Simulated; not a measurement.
**Mg_i (4-fold void) in MgS (F-43m), charge +1**

Aim: the structure, spin and electronic states of Mg_i (4-fold void) in MgS (F-43m) with charge +1. The model is a cell of 54 host atoms with 1 Mg put in.

Program: an electronic-structure code. Level of theory: plane-wave PAW DFT, r2SCAN; relaxation and single points of a defect supercell at fixed charge in a uniform background. Results are calculated unless marked as measured.

## (1) The starting structure

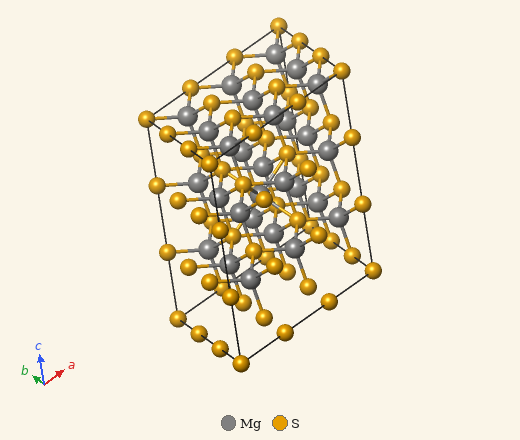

The starting structure, seen slightly off an axis (magnesium grey, sulfur orange). Bonds to atoms that aren't drawn are left out. Some periodic images of atoms are drawn too.

The cell holds 55 atoms: 28 Mg and 27 S. Cell: a = 12.014 Å, b = 12.014 Å, c = 12.014 Å, α = 60.0°, β = 60.0°, γ = 60.0°. It derives from MgS (space group F-43m). Nearest the centre at fractional (0.250, 0.250, 0.917): Mg55 at 0.00 Å, Mg25 at 2.45 Å, Mg7 at 2.45 Å, Mg19 at 2.45 Å, Mg29 at 2.45 Å, S8 at 2.83 Å, S20 at 2.83 Å, S30 at 2.83 Å. The cell carries charge +1.

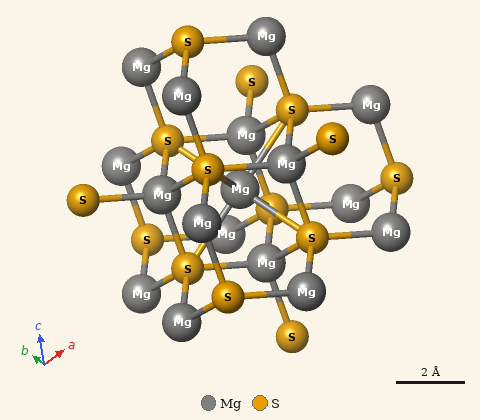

The atoms within 5 Å of the centre.

As a file:

```xyz
55
Lattice="0.0000 8.4952 8.4952 8.4952 0.0000 8.4952 8.4952 8.4952 0.0000" Properties=species:S:1:pos:R:3 pbc="T T T"
Mg    0.0000    0.0000    0.0000
S     1.4159    1.4159    1.4159
Mg    2.8317    2.8317    0.0000
S     4.2476    4.2476    1.4159
Mg    5.6634    5.6634    0.0000
S     7.0793    7.0793    1.4159
Mg    2.8317    0.0000    2.8317
S     4.2476    1.4159    4.2476
Mg    5.6634    2.8317    2.8317
S     7.0793    4.2476    4.2476
Mg    8.4952    5.6634    2.8317
S     9.9110    7.0793    4.2476
Mg    5.6634    0.0000    5.6634
S     7.0793    1.4159    7.0793
Mg    8.4952    2.8317    5.6634
S     9.9110    4.2476    7.0793
Mg   11.3269    5.6634    5.6634
S    12.7427    7.0793    7.0793
Mg    0.0000    2.8317    2.8317
S     1.4159    4.2476    4.2476
Mg    2.8317    5.6634    2.8317
S     4.2476    7.0793    4.2476
Mg    5.6634    8.4952    2.8317
S     7.0793    9.9110    4.2476
Mg    2.8317    2.8317    5.6634
S     4.2476    4.2476    7.0793
Mg    5.6634    5.6634    5.6634
S     7.0793    7.0793    7.0793
Mg    8.4952    8.4952    5.6634
S     9.9110    9.9110    7.0793
Mg    5.6634    2.8317    8.4952
S     7.0793    4.2476    9.9110
Mg    8.4952    5.6634    8.4952
S     9.9110    7.0793    9.9110
Mg   11.3269    8.4952    8.4952
S    12.7427    9.9110    9.9110
Mg    0.0000    5.6634    5.6634
S     1.4159    7.0793    7.0793
Mg    2.8317    8.4952    5.6634
S     4.2476    9.9110    7.0793
Mg    5.6634   11.3269    5.6634
S     7.0793   12.7427    7.0793
Mg    2.8317    5.6634    8.4952
S     4.2476    7.0793    9.9110
Mg    5.6634    8.4952    8.4952
S     7.0793    9.9110    9.9110
Mg    8.4952   11.3269    8.4952
S     9.9110   12.7427    9.9110
Mg    5.6634    5.6634   11.3269
S     7.0793    7.0793   12.7427
Mg    8.4952    8.4952   11.3269
S     9.9110    9.9110   12.7427
Mg   11.3269   11.3269   11.3269
S    12.7427   12.7427   12.7427
Mg    9.9110    9.9110    4.2476
```

Screening for the image-charge correction: ε∞ = 4.14, ε0 = 6.73, computed on the host (DFPT, PBEsol, on the r2SCAN cell), and a cell off the functional's own equilibrium shifts the ionic part.

The cell's shortest repeat is 12.0 Å.

The run is spin-polarised, with the moment locked to 1 μB.

## (2) Relaxing the atoms, r2SCAN

Random displacements of about 0.05 Å break the site symmetry at the start, so that the relaxation can reach a distorted minimum if there is one. Forces are taken at one point at (¼, ¼, ¼). The cell holds 1 electron fewer than the neutral one, with a uniform background that keeps it neutral on the whole. The electron count is odd, so at least one spin is unpaired; this run locks the moment at 1 μB.

Contents of qp1_M1.relax/input.yaml:

```yaml
crystal:
  lattice:
    - [0.0, 2.83172021, 2.83172021]
    - [2.83172021, 0.0, 2.83172021]
    - [2.83172021, 2.83172021, 0.0]
  atoms:
    - { symbol: Mg, position: [0.0, 0.0, 0.0] }
    - { symbol: S, position: [0.25, 0.25, 0.25] }
  supercell: [3, 3, 3]
  defects: [{ interstitial: { symbol: Mg, position: [0.25, 0.25, 0.916667] } }]
total_charge: 1
basis:
  ecutwfc: 500
  xc_grid: 2
hamiltonian:
  xc: r2scan
  pseudopotentials: { kind: paw, paw: { folder: soft_1 } }
kpoints:
  mp_grid: { grid: [1, 1, 1], shift: [0.25, 0.25, 0.25] }
magnetization:
  spin_polarized: true
  initial_magnetization: 1
  spin_locking: { lock_magnetization: hard }
scf:
  occupations: { method: fixed }
  max_iter: 100
output:
  forces: true
  charged_corrections: { epsilon: 4.14, static_epsilon: 6.73 }
relax:
  f_tol: 0.02
  max_steps: 80
  random_displacement: { amplitude: 0.05, seed: 6065 }
checkpoint:
  write: "../qp1_M1.relax.run"
  compress: false
  write_wavefunctions: true
  write_every: 100000
```

Started as:

```sh
dft run input.yaml --threads 4 --pin off --max-ram 15073MiB --backend cpu --events-out ev --progress --plain --runs-dir out
```

Numbers of over 12 decimals in the logs are rounded to 6 here.

The program printed:

```text
[... repeated set-up lines and file paths are left out, and long positions are rounded to six places ...]
Warning: This run holds its total moment fixed (magnetization.spin_locking.lock_magnetization: hard) and mixes its density by anderson or broyden (scf.mixing.algorithm, typed or taken by auto). [...]
Engine: dft, aarch64-unknown-linux-gnu
Pseudopotentials: kind: paw
Pseudopotential: Mg, paw, valence charge 10, recommended cutoff 500 eV (meta_gga), soft_1/Mg.paw
Pseudopotential: S, paw, valence charge 6, recommended cutoff 500 eV (meta_gga), soft_1/S.paw
Functional definition: r2SCAN
  parameter k0 = 0.174
  parameter k1 = 0.065
  parameter a1 = 4.9479
  exchange = r2scan_x(k0 = k0, k1 = k1, a1 = a1)
  correlation = r2scan_c
Crystal: 55 atoms, lattice volume = 1226.153 Å³
Basis set: ecut = 500 eV, 30923 PW (Γ), exchange–correlation on 180×180×180 points (8 copies of the dense FFT grid, shifted against one another)
Bands: 276, of which v1, the nominal top of the filled ones, is band 221 counted from 1 (220 counted from 0)
Symmetry: 1 space group operations
k-points: 1
Non-local potential: Mg, projectors of the file, l = 0: 3, l = 1: 2, l = 2: 1
Non-local potential: S, projectors of the file, l = 0: 2, l = 1: 2, l = 2: 1
PAW form: soft (Blöchl's): semilocal exchange-correlation on the pseudo side does not see the compensation charge
PAW frozen core: Mg, regenerated for the run's functional (the file was generated under x = pbe(κ = 0.804, μ = 0.219515), c = pbe(β = 0.066725))
PAW frozen core: S, regenerated for the run's functional (the file was generated under x = pbe(κ = 0.804, μ = 0.219515), c = pbe(β = 0.066725))
PAW one-centre angular grid: Mg, 302 points (default); XC on 224 Gauss nodes
PAW one-centre angular grid: S, 302 points (default); XC on 160 Gauss nodes
Initial density: superposition of atomic densities (chi_scale 0.1, normalization cell, long waves kept (reshape's long-wave potential 0.16 eV rms))
Starting moments: Σ|m| = 1 μB on 55 of 55 sites
Initial wavefunctions: pseudopotential atomic-orbital guess
Functional: x = r2scan, c = r2scan; τ floored in thin density (d = 2e-4 eV/Å³)
SCF iter   1: F=—  HF=-78483.057106 eV  |F-HF|=—  |Δ(HF+E_count)|=         —  Δρ=2.28e-2 (↑2.09e-2 ↓2.28e-2)  dr2=2.09e1  dr2_τ=9.81e-2  dr2_m=4.69e-2  M=1.000 μB ∫|m|=1.031 μB  β_m=1.20  ethr=3.10e-3  ⟨swp⟩=6.0  Hψ=1608  notcnv=0  defer=102
preconditioner: auto → Resta (q_TF=auto, 2.301 Å⁻¹)  ε∞=3.1  [insulator: Δε(μ)=1.663 eV  Ē_g=10.720 eV  n_scr=258 (ndim 8)  ℏωp=15.6 eV  f_vac=0.000  ε∞_Penn≈3.1]
spin=Collinear: Resta preconditioning applied to the charge; magnetization (m = ρ↑ − ρ↓) channel mixes plain (no charge-response kernel on spin).
SCF iter   2: F=—  HF=-78482.921759 eV  |F-HF|=—  |Δ(HF+E_count)|=   1.35e-1  Δρ=1.53e-2 (↑1.53e-2 ↓1.50e-2)  dr2=1.07e1  dr2_τ=3.29e-2  dr2_m=1.92e-3  M=1.000 μB ∫|m|=1.134 μB  β_m=1.20  ethr=3.10e-3  ⟨swp⟩=2.5  Hψ=766  notcnv=0  defer=105  κ⁻¹=1.0e0(r=1)
SCF iter   3: F=—  HF=-78484.417926 eV  |F-HF|=—  |Δ(HF+E_count)|=    1.50e0  Δρ=4.06e-3 (↑4.06e-3 ↓3.88e-3)  dr2=7.68e-1  dr2_τ=5.17e-3  dr2_m=1.08e-2  M=1.000 μB ∫|m|=1.177 μB  β_m=1.20  ethr=2.42e-3  ⟨swp⟩=3.5  Hψ=862  notcnv=0  defer=105  κ⁻¹=2.3e-2(r=2)
SCF iter   4: F=—  HF=-78484.746868 eV  |F-HF|=—  |Δ(HF+E_count)|=   3.29e-1  Δρ=2.76e-3 (↑2.49e-3 ↓2.76e-3)  dr2=2.92e-1  dr2_τ=1.62e-3  dr2_m=1.84e-3  M=1.000 μB ∫|m|=1.137 μB  β_m=1.20  ethr=1.74e-4  ⟨swp⟩=3.0  Hψ=761  notcnv=0  defer=107  κ⁻¹=8.9e-3(r=3)
SCF iter   5: F=—  HF=-78484.793845 eV  |F-HF|=—  |Δ(HF+E_count)|=   4.70e-2  Δρ=8.04e-4 (↑8.04e-4 ↓7.18e-4)  dr2=2.56e-2  dr2_τ=1.84e-4  dr2_m=1.36e-3  M=1.000 μB ∫|m|=1.117 μB  β_m=1.20  ethr=6.61e-5  ⟨swp⟩=3.5  Hψ=904  notcnv=0  defer=107  κ⁻¹=2.6e-3(r=4)
SCF iter   6: F=—  HF=-78484.805684 eV  |F-HF|=—  |Δ(HF+E_count)|=   1.18e-2  Δρ=4.58e-4 (↑4.54e-4 ↓4.58e-4)  dr2=9.58e-3  dr2_τ=6.92e-5  dr2_m=1.33e-5  M=1.000 μB ∫|m|=1.124 μB  β_m=1.20  ethr=5.81e-6  ⟨swp⟩=3.5  Hψ=651  notcnv=0  defer=107  κ⁻¹=2.2e-4(r=5)
SCF iter   7: F=—  HF=-78484.812288 eV  |F-HF|=—  |Δ(HF+E_count)|=   6.60e-3  Δρ=2.11e-4 (↑2.11e-4 ↓1.96e-4)  dr2=1.53e-3  dr2_τ=1.38e-5  dr2_m=2.26e-5  M=1.000 μB ∫|m|=1.129 μB  β_m=1.20  ethr=2.17e-6  ⟨swp⟩=2.5  Hψ=998  notcnv=0  defer=107  κ⁻¹=7.1e-5(r=6)
SCF iter   8: F=—  HF=-78484.813788 eV  |F-HF|=—  |Δ(HF+E_count)|=   1.50e-3  Δρ=9.99e-5 (↑9.99e-5 ↓9.97e-5)  dr2=3.67e-4  dr2_τ=4.22e-6  dr2_m=1.21e-6  M=1.000 μB ∫|m|=1.126 μB  β_m=1.20  ethr=3.47e-7  ⟨swp⟩=2.0  Hψ=674  notcnv=0  defer=107  κ⁻¹=1.2e-5(r=7)
SCF iter   9: F=—  HF=-78484.814043 eV  |F-HF|=—  |Δ(HF+E_count)|=   2.56e-4  Δρ=3.34e-5 (↑3.26e-5 ↓3.34e-5)  dr2=4.47e-5  dr2_τ=3.16e-7  dr2_m=8.05e-7  M=1.000 μB ∫|m|=1.125 μB  β_m=1.20  ethr=8.32e-8  ⟨swp⟩=2.5  Hψ=872  notcnv=0  defer=107  κ⁻¹=2.8e-6(r=8)
SCF iter  10: F=—  HF=-78484.814079 eV  |F-HF|=—  |Δ(HF+E_count)|=   3.62e-5  Δρ=1.64e-5 (↑1.63e-5 ↓1.64e-5)  dr2=1.19e-5  dr2_τ=1.14e-7  dr2_m=7.74e-8  M=1.000 μB ∫|m|=1.126 μB  β_m=1.20  ethr=2.27e-9  ⟨swp⟩=4.5  Hψ=1717  notcnv=0  κ⁻¹=6.5e-7(r=8)
SCF iter  11: F=—  HF=-78484.814089 eV  |F-HF|=—  |Δ(HF+E_count)|=   9.21e-6  Δρ=8.93e-6 (↑8.93e-6 ↓8.87e-6)  dr2=2.93e-6  dr2_τ=2.84e-8  dr2_m=5.85e-8  M=1.000 μB ∫|m|=1.126 μB  β_m=1.20  ethr=2.27e-9  ⟨swp⟩=4.5  Hψ=1539  notcnv=0  κ⁻¹=4.7e-6(r=8)
SCF iter  12: F=-78484.814093 eV  HF=-78484.814092 eV  |F-HF|=7.29e-7  |Δ(HF+E_count)|=   3.54e-6  Δρ=4.57e-6 (↑4.44e-6 ↓4.57e-6)  dr2=9.36e-7  dr2_τ=7.13e-9  dr2_m=8.08e-9  M=1.000 μB ∫|m|=1.126 μB  ethr=6.64e-10  ⟨swp⟩=3.5  Hψ=1185  notcnv=0
SCF 1 converged in 12 iterations: F = -78484.814093 eV  dr2 = 9.36e-7
  greatest PAW one-centre occupation: 1.000 electrons in one spin orbital (limit 2), on the Mg atom at site 54 (counted from 0), in its partial waves of l = 0
relax step   1: F+E_penalty+E_count = -78484.81409296 eV  Δ(F+E_penalty+E_count) = +0.000e0 eV  max|allowed force component| = 1.875e0 eV/Å  Δτ_max = 0.0000 Å  (12 SCF iters, dr2 threshold 1.00e-5 eV, accepted)
[... the SCF cycles and remarks between the steps are left out from here to the last step ...]
relax step   2: F+E_penalty+E_count = -78486.43157196 eV  Δ(F+E_penalty+E_count) = -1.617e0 eV  max|allowed force component| = 7.347e-1 eV/Å  Δτ_max = 0.1993 Å  (8 SCF iters, dr2 threshold 1.00e-4 eV, accepted)
relax step   3: F+E_penalty+E_count = -78486.65837347 eV  Δ(F+E_penalty+E_count) = -2.268e-1 eV  max|allowed force component| = 2.604e-1 eV/Å  Δτ_max = 0.2000 Å  (9 SCF iters, dr2 threshold 3.37e-5 eV, accepted)
[...]
SCF iter   2: F=—  HF=-78486.734690 eV  |F-HF|=—  |Δ(HF+E_count)|=   1.87e-3  Δρ=1.67e-4 (↑1.67e-4 ↓1.62e-4)  dr2=7.09e-4  dr2_τ=1.16e-5  dr2_m=7.15e-7  M=1.000 μB ∫|m|=1.125 μB  β_m=1.20  ethr=3.12e-7  ⟨swp⟩=2.5  Hψ=1036  notcnv=0  defer=107  κ⁻¹=1.0e0(r=1)
SCF iter   3: F=—  HF=-78486.734891 eV  |F-HF|=—  |Δ(HF+E_count)|=   2.01e-4  Δρ=8.42e-5 (↑7.93e-5 ↓8.42e-5)  dr2=1.84e-4  dr2_τ=3.14e-6  dr2_m=4.04e-7  M=1.000 μB ∫|m|=1.125 μB  β_m=1.20  ethr=1.61e-7  ⟨swp⟩=2.0  Hψ=811  notcnv=0  defer=103  κ⁻¹=1.4e-1(r=2)
SCF iter   4: F=—  HF=-78486.735011 eV  |F-HF|=—  |Δ(HF+E_count)|=   1.21e-4  Δρ=2.03e-5 (↑1.70e-5 ↓2.03e-5)  dr2=2.14e-5  dr2_τ=8.41e-8  dr2_m=2.18e-7  M=1.000 μB ∫|m|=1.125 μB  β_m=1.20  ethr=4.17e-8  ⟨swp⟩=2.0  Hψ=893  notcnv=0  defer=102  κ⁻¹=4.1e-3(r=3)
SCF iter   5: F=—  HF=-78486.735572 eV  |F-HF|=—  |Δ(HF+E_count)|=   5.61e-4  Δρ=1.14e-5 (↑1.14e-5 ↓9.34e-6)  dr2=6.12e-6  dr2_τ=2.18e-8  dr2_m=1.02e-7  M=1.000 μB ∫|m|=1.125 μB  β_m=1.20  ethr=4.85e-9  ⟨swp⟩=2.5  Hψ=847  notcnv=0  defer=100  κ⁻¹=2.4e-3(r=4)
SCF iter   6: F=—  HF=-78486.735574 eV  |F-HF|=—  |Δ(HF+E_count)|=   2.12e-6  Δρ=5.26e-6 (↑3.77e-6 ↓5.26e-6)  dr2=1.09e-6  dr2_τ=5.45e-9  dr2_m=3.23e-8  M=1.000 μB ∫|m|=1.125 μB  β_m=1.20  ethr=1.39e-9  ⟨swp⟩=2.0  Hψ=778  notcnv=0  defer=100  κ⁻¹=5.7e-4(r=5)
SCF iter   7: F=—  HF=-78486.735575 eV  |F-HF|=—  |Δ(HF+E_count)|=   5.15e-7  Δρ=2.86e-6 (↑2.86e-6 ↓2.55e-6)  dr2=3.33e-7  dr2_τ=2.62e-9  dr2_m=3.36e-9  M=1.000 μB ∫|m|=1.125 μB  β_m=1.20  ethr=2.48e-10  ⟨swp⟩=2.5  Hψ=928  notcnv=0  defer=100  κ⁻¹=9.4e-5(r=6)
SCF iter   8: F=—  HF=-78486.735575 eV  |F-HF|=—  |Δ(HF+E_count)|=   1.62e-7  Δρ=1.21e-6 (↑1.16e-6 ↓1.21e-6)  dr2=7.14e-8  dr2_τ=4.93e-10  dr2_m=8.81e-10  M=1.000 μB ∫|m|=1.125 μB  β_m=1.20  ethr=2.27e-11  ⟨swp⟩=2.5  Hψ=1860  notcnv=0  κ⁻¹=2.8e-5(r=7)
SCF iter   9: F=-78486.735575 eV  HF=-78486.735575 eV  |F-HF|=9.75e-9  |Δ(HF+E_count)|=   3.67e-8  Δρ=5.87e-7 (↑5.04e-7 ↓5.87e-7)  dr2=9.12e-9  dr2_τ=7.45e-11  dr2_m=2.77e-10  M=1.000 μB ∫|m|=1.125 μB  ethr=1.62e-11  ⟨swp⟩=3.5  Hψ=1439  notcnv=0
SCF 9 converged in 9 iterations: F = -78486.735575 eV  dr2 = 9.12e-9
relax step   9: F+E_penalty+E_count = -78486.73557474 eV  Δ(F+E_penalty+E_count) = -6.295e-4 eV  max|allowed force component| = 1.788e-2 eV/Å  Δτ_max = 0.0118 Å  (9 SCF iters, accepted)
NSCF: frozen V_eff on 1 k-points
the band table was solved once a step of the walk had ended and its energy, with any forces and stress, was formed, with the checks that follow a solve (2625 applications of the Hamiltonian). They found nothing against the state; [...]
iter 1 solved again at ethr=2.06e-12 eV; its pass at ethr=3.10e-3 eV (dr2=9.10e-9 eV) is discarded
SCF iter   1: F=—  HF=-78486.735575 eV  |F-HF|=—  |Δ(HF+E_count)|=         —  Δρ=5.86e-7 (↑5.03e-7 ↓5.86e-7)  dr2=9.04e-9  dr2_τ=7.41e-11  dr2_m=2.77e-10  M=1.000 μB ∫|m|=1.125 μB  β_m=1.20  ethr=2.06e-12  ⟨swp⟩=2.0  Hψ=1971  notcnv=0
SCF iter   2: F=-78486.735575 eV  HF=-78486.735575 eV  |F-HF|=5.53e-9  |Δ(HF+E_count)|=   6.16e-9  Δρ=3.93e-7 (↑3.93e-7 ↓3.89e-7)  dr2=4.99e-9  dr2_τ=2.66e-11  dr2_m=1.82e-11  M=1.000 μB ∫|m|=1.125 μB  ethr=2.05e-12  ⟨swp⟩=3.5  Hψ=1088  notcnv=0
SCF 10 converged in 2 iterations: F = -78486.735575 eV  dr2 = 4.99e-9
NSCF: frozen V_eff on 1 k-points
the band table was solved once a step of the walk had ended and its energy, with any forces and stress, was formed, with the checks that follow a solve (1830 applications of the Hamiltonian). They found nothing against the state; [...]
SCF converged after 2 iterations
Stability not checked: this state was not tested for a lower state beside it, because the mixer in use, unlike msr1, does not test its closes by its own steps (another_mixer; see scf.mixing.algorithm and scf.lower_state_search)
Magnetization: 1.0000 μB (221.0000 up, 220.0000 down)
Absolute magnetization: 1.1211 μB (∫|ρ↑−ρ↓|, with the PAW one-centre terms)
Spin contamination: 0.0054 ħ² per cell (⟨S²⟩ above its minimum at these occupations)
Per-site moments (μB) at R_I (Å): [(0.000737271, 1.003454), (0.00433454, 1.014525), (0.00110358, 1.004385), [... 52 left out ...]
Free energy (F): -78486.735575 eV
Harris-Foulkes:  -78486.735575 eV  (|F-HF|=5.53e-9)
Internal energy: -78486.735575 eV  (E = F + TS)
E sigma→0 (E₀):  -78486.735575 eV
Fermi energy:    6.477381 (↑ 6.477381, ↓ 3.002971) eV
--- Per-component energies (eV) ---
  E_band       = -10780.050037
  E_kinetic    = 4840.366392
  E_local      = -55346.357988  (includes V_loc(G=0)·N_el)
  E_nonlocal   = 6386.405333
  E_hartree    = 19267.077545
  E_xc         = -2991.825778
  E_vxc        = -3445.150028  (∫ρ·V_xc dr)
  E_paw        = -25198.087536  (= ΣΔE_a)
  E_vpaw       = -1929.412216  (= ΣTr[D̂ρ^β])
  E_aug_tail   = -0.000576  (compensation charges beyond the density's cutoff)
  E_vtau       = 179.943753  (kinetic-family band-sum trace: ∫τ·v_τ [+ j·A + Jᵃ·Aᵃ] dr)
  E_ewald      = -25440.615440
  E_core_change = -3.697527  (= ΣΔE_core)
  E_smearing   = -0.000000  (= −TS)
  E_closure    = -0.000000  (closes the sum)
  E_deformation_potential = 10.642933  (in the stress; not in F)
  Σ components = -78486.735575   (vs F -78486.735575, Δ=0.00e0)
--- Forces (eV/Å), atoms counted from 1 ---
  atom   1  Mg    -0.00229610    -0.00404788     0.00287470
  atom   2  S     -0.00171535     0.00078654     0.00517962
  [... 4 atoms left out ...]
  atom   7  Mg    -0.00155911    -0.00008259     0.00165492
  atom   8  S      0.00470889    -0.00499659    -0.00613677
  [... 3 atoms left out ...]
  atom  12  S      0.00458639    -0.00025352    -0.00082117
  [... 6 atoms left out ...]
  atom  19  Mg    -0.00264534     0.00151514     0.00239214
  atom  20  S     -0.00298607     0.00510070    -0.00494163
  [... 4 atoms left out ...]
  atom  25  Mg    -0.00054984    -0.00019654    -0.01014485
  [... 3 atoms left out ...]
  atom  29  Mg    -0.00098904    -0.00201208    -0.00765658
  atom  30  S     -0.00142954    -0.00628815     0.01816070
  [... 24 atoms left out ...]
  atom  55  Mg     0.00529414     0.00027499     0.00836727
  max |Σ_I F_I| component: 1.55e-2 eV/Å
--- Charged-cell corrections in eV (Makov–Payne, q = +1.000 e, ε = 6.730) ---
  F (periodic)     = -78486.735575  (uncorrected; the corrections below are reported, never added to it)
  E_corr1          = +0.288690  (monopole, q²α_M/2εL)
  F Makov-Payne    = -78486.446885  (F + E_corr1; no measured alignment; for a localised charge, not one spread in a band: unchecked)
  no potential alignment in this run, which stands beside a crystal: run the host's input off dft write-host-input, and read the two finished runs by dft place-levels (neither reads a slab, a wire or a sheet, whose cell leaves a vacuum)
--- Band table (eV) ---
  k-point 0 ↑: bands = ["-74.0494", "-74.0473", "-73.7779", "-73.6613", [... 268 left out ...] "11.1754", "11.3152", "11.3187", "11.3594"]
  k-point 0 ↓: bands = ["-74.0497", "-74.0475", "-73.7238", "-73.6610", [... 268 left out ...] "11.2027", "11.3359", "11.3395", "11.4001"]
--- Relaxed structure (9 steps of the walk, 8 accepted, 0 SCFs on fresh bases) ---
  F+E_penalty+E_count = -78486.73557474 eV   max|allowed force component| = 1.788e-2 eV/Å
  atoms:
    - { symbol: Mg, position: [-0.001376, -0.000340, -0.004094] }
    - { symbol: S, position: [0.086010, 0.087083, 0.079298] }
    [... 4 atoms left out ...]
    - { symbol: Mg, position: [-0.042560, 0.351394, 0.010960] }
    - { symbol: S, position: [0.083565, 0.411586, 0.074850] }
    [... 3 atoms left out ...]
    - { symbol: S, position: [0.084689, 0.412281, 0.760835] }
    [... 6 atoms left out ...]
    - { symbol: Mg, position: [0.350209, -0.041675, 0.011093] }
    - { symbol: S, position: [0.410465, 0.084653, 0.074748] }
    [... 4 atoms left out ...]
    - { symbol: Mg, position: [0.345463, 0.346714, -0.020639] }
    [... 3 atoms left out ...]
    - { symbol: Mg, position: [0.345715, 0.346959, 0.659455] }
    - { symbol: S, position: [0.434958, 0.436115, 0.730026] }
    [... 24 atoms left out ...]
    - { symbol: Mg, position: [0.230948, 0.231656, 0.935050] }
```

The job ended after 11 min (4 threads of Arm Neoverse V1, shared host; peak memory 5 GiB).

(Part 1 of 2 ends here.)

[Logs are printed without paths, hosts, clocks, repeated set-up lines and the standing remarks that a program may print on its own settings, such as how far it seeks lower states.]

[Hosts, paths, dates, database ids (printed as entryN), source tags and the programs' standing remarks are cut or masked in the printed files.]

[A defect's name tells the site on which it was built; relaxed atoms can leave that site.]

[For some hosts the program warned that the k-mesh of the response run may be too coarse for force constants and the static dielectric constant; such warnings are not shown here.]
